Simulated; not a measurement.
# What SnTe (F-43m) distorts into, part 3 of 3

Wanted: the energy along a soft mode of SnTe (F-43m) and the structure at the end.

DFT PBEsol, scalar-relativistic, plane waves, PAW; PAW set soft_1.

So far. Step 5 (Energy along the mode, all amplitudes (two of the runs …): The lowest of the steps tried is at 0.32 Å, 7.79 meV/atom below the parent; the bottom of the well need not coincide with a step. Step 7 (The new phase in its own primitive cell): The forces vanish by symmetry and the pressure is 0.005 GPa, within the tolerances set. The cell now holds 31.46 Å³/atom. The relaxed cell has a = 4.304, c = 7.842 Å (conventional setting).

## Step 8: Modes of the new phase, k-mesh 12×12×6

A relaxed structure may still be a saddle point, so its zone-centre modes are computed. No field response is asked, since the mesh shows no gap.

Input file input.yaml:

```yaml
crystal:
  lattice:
    - [4.3041086218, 0.0, 0.0]
    - [-2.1520543109, 3.7274674072, 0.0]
    - [0.0, 0.0, 7.8424907179]
  atoms:
    - { symbol: Sn, position: [0.0, 0.0, 0.5] }
    - { symbol: Sn, position: [0.0, 0.0, 0.0] }
    - { symbol: Te, position: [0.3333333333, 0.6666666667, 0.25] }
    - { symbol: Te, position: [0.6666666667, 0.3333333333, 0.75] }
kpoints:
  mp_grid: { grid: [12, 12, 6] }
hamiltonian:
  xc: pbesol
  pseudopotentials: { kind: paw, paw: { folder: soft_1 }, xc_functional: pbe }
scf:
  occupations: { method: methfessel_paxton, width: 0.2 }
output:
  eigenvalues: true
phonons:
  method: dfpt
```

Command:

```bash
dft run input.yaml --threads 4 --pin off --max-ram 10240MiB --backend cpu --events-out ev --progress --plain --runs-dir out
```

Numbers of over 12 decimals in the logs are rounded to 6 here.

Log:

```text
[...]
Crystal: 4 atoms, lattice volume = 125.820 Å³
Basis set: ecut = 420 eV, 2397 PW (Γ), exchange–correlation on 60×60×108 points (8 copies of the dense FFT grid, shifted against one another)
Bands: 36, of which v1, the nominal top of the filled ones, is band 30 counted from 1 (29 counted from 0)
Symmetry: 24 space group operations
k-points: 242 of 864 (irreducible under 2 space group operations, time reversal used)
[...]
SCF iter   1: F=—  HF=-25703.804160 eV  |F-HF|=—  |Δ(HF+E_count)|=         —  Δρ=1.07e-2  dr2=1.58e-1  ethr=3.10e-3  ⟨swp⟩=8.0  Hψ=37508  notcnv=0
[...]
SCF iter  12: F=-25703.782403 eV  HF=-25703.782403 eV  |F-HF|=1.46e-11  |Δ(HF+E_count)|=  2.18e-11  S|Δr|=    0.00e0  Δρ=2.15e-8  dr2=4.39e-13  ethr=1.00e-12  ⟨swp⟩=11.5  Hψ=47213  notcnv=0
SCF 1 converged in 12 iterations: F = -25703.782403 eV  dr2 = 4.39e-13
[...]
DFPT response loops at Γ: preconditioner auto → Kerker (q_TF=auto, 2.412 Å⁻¹) (partly filled bands, converged f_vac=0.009); β = 1.00, the filter's whole step (`scf.mixing.beta` (0.50) is not read by the response loops under this deck's `scf.mixing.preconditioner`; to damp them name `kerker` or `kerker_dos`, under which they read `scf.mixing.beta`, and type it under 1.00, their step now; both keys bind the ground state too); Broyden in place of MSR1
SCF converged after 12 iterations
[...]
Free energy (F): -25703.782403 eV
[...]
Internal energy: -25703.781254 eV  (E = F + TS)
E sigma→0 (E₀):  -25703.782116 eV
Entropy (-TS):   -0.001150 eV (-0.287 meV/atom)
Fermi energy:    9.458096 eV
[...]
--- Band table (eV; the first three rows and the last of 242) ---
  k-point 0: bands = [... 26 lower, 7.6355, 8.0930, 8.0930, 9.5939, 10.5175, 11.2287, 11.2287, 11.6802, ... 2 higher]
  k-point 1: bands = [... 26 lower, 7.6654, 8.0625, 8.0625, 9.3278, 10.7833, 11.2267, 11.2267, 11.6161, ... 2 higher]
  k-point 2: bands = [... 26 lower, 7.7481, 7.9783, 7.9783, 8.8311, 11.2478, 11.2478, 11.2762, 11.4709, ... 2 higher]
  k-point 241: bands = [... 26 lower, 6.2922, 6.2922, 7.9481, 7.9481, 9.6856, 9.6856, 12.4104, 12.4104, ... 2 higher]
--- Phonons (Γ-DFPT): 4 representative perturbations + reference, on 242 of 864 k-points (Σ response iterations 12) ---
  k mesh reduced under 2 symmetry operations, with k and −k counted as one. Each operation leaves every solved perturbation unchanged. A smaller set is not used because it would not reduce the number of displacements times k-points to solve
  ASR residual: 1.892e-4 → 0.000e0 eV/Å²; symmetrization residual: 6.315e-5 eV/Å²
  ASR residual per site (eV/Å²): 1.58e-4 1.58e-4 1.89e-4 1.89e-4
  Γ frequencies (cm⁻¹): 0.00 0.00 0.00 13.07 58.82 58.82 82.30 82.30 87.60 87.60 104.16 135.57
  non-analytic LO–TO correction: not included (Born effective charges unavailable; polar crystals: no LO–TO splitting at Γ)
```

It took 72 s on 4 threads of Intel Xeon 6975P-C (Granite Rapids), shared host; peak memory 3.2 GiB; 4.5 min of CPU time.

This step gave:

- sum-rule residual before enforcement: 1.89e-4 eV/Å²
- point group: 6/mmm
- highest optical mode at the zone centre (no LO-TO term): 135.6 cm⁻¹
- lowest optical zone-centre mode: 13.07 cm⁻¹

Patterns of degenerate modes are one choice out of their space. The modes at Γ (shares of kinetic energy by element, %):

| mode | frequency (cm⁻¹) | symmetry | Sn % | Te % |
| --- | --- | --- | --- | --- |
| 1 | 0.0 | acoustic | 48 | 52 |
| 2 | 0.0 | acoustic | 48 | 52 |
| 3 | 0.0 | acoustic | 48 | 52 |
| 4 | 13.1 | A2u | 52 | 48 |
| 5 | 58.8 | E2u | 100 | 0 |
| 6 | 58.8 | E2u | 100 | 0 |
| 7 | 82.3 | E1u | 52 | 48 |
| 8 | 82.3 | E1u | 52 | 48 |
| 9 | 87.6 | E2g | 0 | 100 |
| 10 | 87.6 | E2g | 0 | 100 |
| 11 | 104.2 | B1g | 0 | 100 |
| 12 | 135.6 | B2u | 100 | 0 |

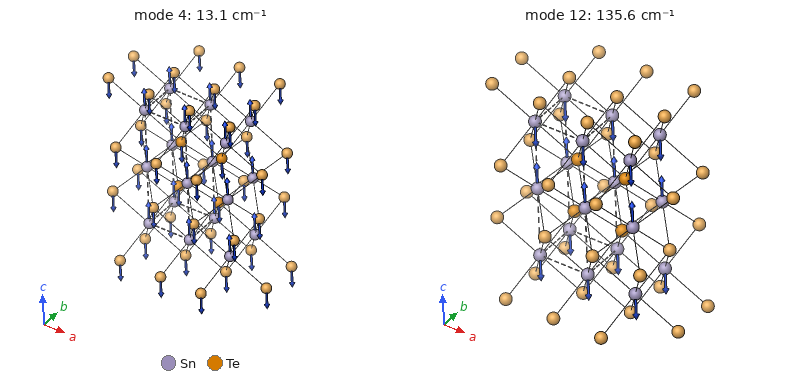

Displacement patterns of modes 4 and 12 at Γ; arrows are exaggerated. 2×1×1 cells are drawn. Some periodic images of atoms are drawn too.

Before it was imposed, the acoustic sum rule was missed by 1.9e-4 eV/Å². Small misses are needed for a sound result but don't prove that mesh and cutoff are converged. The lowest optical mode is real, 13.1 cm⁻¹.

## Step 9: Outcome

* unstable mode of the parent: q = (0, -0.5, -0.5), 36i cm⁻¹
* depth at the lowest point sampled: 7.79 meV/atom
* largest atomic shift at that point: 0.32 Å
* space group reached (within 0.01 Å): P6_3/mmc
* energy gained over the parent (first relaxation, on the mesh of the frozen mode): 299 meV/atom
* volume per atom, phase reached: 31.5 Å³
* lowest optical zone-centre mode, phase reached: 13.1 cm⁻¹
* highest optical mode at the zone centre (no LO-TO term), phase reached: 136 cm⁻¹

In words: Along this mode the structure falls into P6_3/mmc, 299 meV/atom below the parent. At the parent's cell the well is 7.794 meV/atom deep on the steps tried, with its lowest point at a shift of 0.32 Å. Relaxing atoms and cell changes the gain by +290.89 meV/atom against the lowest step (energies at zero smearing). Most of the total comes from this relaxation. The new phase has no imaginary mode at the zone centre of its cell; other wavevectors were not checked. Of the 4 patterns followed to their end from this parent, this one reaches the lowest energy. Each path keeps the symmetry of its pattern, so a lower phase may lie along a pattern not tried. With no gap, or one that is small against the smearing, the frequencies hang on the k mesh and the smearing, most of all near Kohn anomalies. A semilocal functional can close a gap that the real compound would have, so the metallic treatment may be an artefact of the level. An optical mode within 15 cm⁻¹ of zero is at the mercy of small errors in the force constants, and even its sign is uncertain. Spin-orbit coupling is left out, which can matter for the heavy elements here. The PAW files were made for PBE and serve the other functionals too. A phonon run warned that its eigensolver left some bands unconverged in a pass.

[Logs are printed without paths, hosts, clocks, repeated set-up lines and the standing remarks that a program may print on its own settings, such as how far it seeks lower states.]

[Hosts, paths, dates, database ids (printed as entryN), source tags and the programs' standing remarks are cut or masked in the printed files.]
